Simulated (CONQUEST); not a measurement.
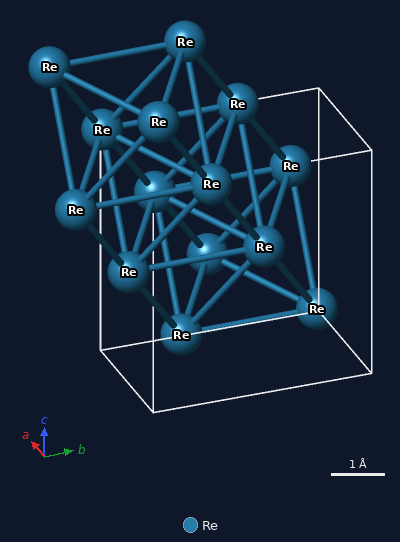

Fig. 1: The structure as given in the input (ball-and-stick view of the cell of the calculation, repeated 3 × 1 × 1, seen at an oblique angle). Near neighbours in the crystal (not all of them lie inside the picture): Re has 12 Re at 2.74 to 2.76 Å.

**Re: single-point calculation**

- system: Re (P6₃/mmc, 4 atoms in the cell)
- method: Kohn-Sham DFT of a periodic cell, PBE, PseudoDojo NC PBE, no spin polarisation (CONQUEST 1.3)

The structure derives from an entry of the Crystallography Open Database.

Input file:
```
IO.Title Re
IO.Coordinates coords.dat
IO.FractionalAtomicCoords T
IO.Iprint 2
IO.Iprint_init 1
General.NumberOfSpecies 1
General.PseudopotentialType hamann
AtomMove.TypeOfRun static
AtomMove.FullStress T
Grid.GridCutoff 120
DM.SolutionMethod diagon
Diag.MPMesh T
Diag.GammaCentred T
Diag.MPMeshX 8
Diag.MPMeshY 5
Diag.MPMeshZ 5
Diag.kT 0.00183747
minE.SCTolerance 1e-6
SC.MaxIters 100
IO.AtomChargeOutput T
%block ChemicalSpeciesLabel
1 186.210 Re
%endblock
```

Launched with:
```bash
OMP_NUM_THREADS=1 Conquest
```

The program's output:
```
Simulation cell dimensions:     5.2172 a0 x     8.4248 a0 x     9.0364 a0

      Atomic coordinates (a0)
         Atom         X         Y         Z  Species
            1    0.0000    6.3186    3.0121        1
            2    2.6086    6.3186    7.5303        1
            3    0.0000    2.1062    6.0243        1
            4    2.6086    2.1062    1.5061        1

         Monkhorst-Pack mesh:   8 x   5 x   5 gamma-centred
        This calculation includes non-local pseudopotentials,
         with a maximum core radius of      7.58451576

    Job title: Re
    Job to be run: static calculation

    Ground state search:
      Support functions represented with PAO basis
      1:1 PAO to SF mapping
      Non-spin-polarised electrons
      Solving for the K matrix using diagonalisation
      Using Fermi-Dirac smearing

    Integration grid size:     32 x   48 x   48

    Integration grid spacing:  0.163 a0 x 0.176 a0 x 0.188 a0

    Number of species:  1
    --------------------------------------------------------
    |   #  mass (au)  Charge (e)  SF Rad (a0)  NSF  Label  |
    --------------------------------------------------------
    |   1    186.210      15.000        7.907   13  Re     |
    --------------------------------------------------------
          SCF tolerance:                 0.00000100
          SCF iterations:               100

    The functional used will be GGA PBE96

           radial cut-off to be used is taken to be max PAO cut-off radius for this species:    7.584516

           greatest ang. mom. for making density from PAOs:  2
    Minimum blocs/proc is     1152. Maximum blocs/proc is     1152
    set_atom_dens: In set_atomic_density, electrons :      60.000000000000
 matrix_size & matrix_size_padH =           52          52

    Screened ion int: energy:    -251.300003488727 Ha

    new_SC_potl: Starting.  Tolerance:  0.10000E-05

    PulayMixSC: Starting Pulay mixing, A_up =  0.500 A_dn =  0.500
    PulayMixSC: Spin non-polarised calculation.
          Harris-Foulkes Energy            :      -347.087357427139068 Ha
          GroundState Energy (E-(1/2)TS)   :      -347.087771108989386 Ha
          Free Energy (E-TS)               :      -347.088184790839762 Ha
          DFT Total Energy                 :      -347.078503603875049 Ha
          Total number of electrons        :        60.000000000000746
    PulayMixSC: Pulay iteration     1 residual:              0.10425E-02
          Harris-Foulkes Energy            :      -347.081668044280548 Ha
          GroundState Energy (E-(1/2)TS)   :      -347.082080925950379 Ha
          Free Energy (E-TS)               :      -347.082493807620210 Ha
          DFT Total Energy                 :      -347.080889980493225 Ha
          Total number of electrons        :        60.000015903460586
    PulayMixSC: Pulay iteration     2 residual:              0.41919E-03
          Harris-Foulkes Energy            :      -347.081174857880683 Ha
          GroundState Energy (E-(1/2)TS)   :      -347.081575848699742 Ha
          Free Energy (E-TS)               :      -347.081976839518745 Ha
          DFT Total Energy                 :      -347.081171783383297 Ha
          Total number of electrons        :        60.000028944562480
    PulayMixSC: Pulay iteration     3 residual:              0.76447E-04
          Harris-Foulkes Energy            :      -347.081172889313507 Ha
          GroundState Energy (E-(1/2)TS)   :      -347.081574762922230 Ha
          Free Energy (E-TS)               :      -347.081976636530953 Ha
          DFT Total Energy                 :      -347.081172876750372 Ha
          Total number of electrons        :        60.000032453949153
    PulayMixSC: Pulay iteration     4 residual:              0.14312E-05
          Harris-Foulkes Energy            :      -347.081173335841868 Ha
          GroundState Energy (E-(1/2)TS)   :      -347.081575196897575 Ha
          Free Energy (E-TS)               :      -347.081977057953281 Ha
          DFT Total Energy                 :      -347.081173335156564 Ha
          Total number of electrons        :        60.000032924280262
    PulayMixSC: Pulay iteration     5 residual:              0.45050E-06
    PulayMixSC: Reached SCF tolerance of  0.45050E-06 after      5 iterations
      | Number of electrons      =        60.000033
      |* band energy as 2Tr[K.H] =       -78.473317009354886 Ha
      |  screened ion-ion energy =      -251.300003488726816 Ha
      |  Ha correction           =         1.051255822776443 Ha
      |  XC correction           =       -18.359105970617488 Ha
      | GS Energy as E-(1/2)TS   =      -347.081575196897575 Ha
      | Free Energy as E-TS      =      -347.081977057953281 Ha
      |* Harris-Foulkes energy   =      -347.081173335841868 Ha
      |* DFT total energy        =      -347.081173335156564 Ha
      |  estimated accuracy      =        -0.000000000685304 Ha

    force: Forces on atoms (Ha/a0)
    force:  Atom   X              Y              Z
    force:     1  -0.0000000000   0.0000000000  -0.0000679264
    force:     2  -0.0000000000  -0.0000000000  -0.0000679264
    force:     3  -0.0000000000   0.0000000000   0.0000679264
    force:     4  -0.0000000000   0.0000000000   0.0000679264

    force: Maximum force :        0.00006793(Ha/a0) on atom         1 in z direction
    force: Force Residual:        0.00006793 Ha/a0
    force: Total stress:        -20.31638297     0.00000000     0.00000000 GPa
                             0.00000000   -17.60520149     0.00000000
                             0.00000000     0.00000000   -20.40147267
    force: Average pressure:     19.44101905 GPa

    force: Finished force
    get_E_and_F: Change in energy during last step of electronic optimisation: -0.44653E-06

    BIBLIOGRAPHY: Please consider citing the following references in the conquest.bib file

    CONQUEST:         Bowler2002pt, Miyazaki2004, Nakata2020
    Basis:            Bowler2019
    DM:               Bowler:2006xr
    Pseudopotentials: Hamann2013, Bowler2019
    XC functional:    Perdew1996
```

File coords.dat:
```
    5.2171558849     0.0000000000     0.0000000000
    0.0000000000     8.4247770088     0.0000000000
    0.0000000000     0.0000000000     9.0363790645
4
  0.0000000000   0.7500000000   0.3333333330 1 T T T
  0.5000000000   0.7500000000   0.8333333330 1 T T T
  0.0000000000   0.2500000000   0.6666666670 1 T T T
  0.5000000000   0.2500000000   0.1666666670 1 T T T
```

Results in brief:

| quantity | value |
| --- | --- |
| outcome | converged |
| space group (tolerance 0.01 Å) | P6₃/mmc (194) |
| electrons treated | 60 |
| free energy | −9444.5817 eV |
| Fermi energy | −6.852 eV |
| gap on the k-point mesh | none (metallic) |
| pressure | 19.44 GPa |
| largest force (length of the vector) | 0.003 eV/Å |
| hardware | 1 thread of AMD EPYC (Zen 5), 32 GiB of memory available, shared host |
| wall time | 26 s |
| peak memory | 0.78 GiB |

Remarks:

Points of doubt noted for this run: small atomic basis. Spin–orbit coupling is left out, which matters for Re. The cell is under a pressure of 19.4 GPa at this level, so it is not at its equilibrium volume.
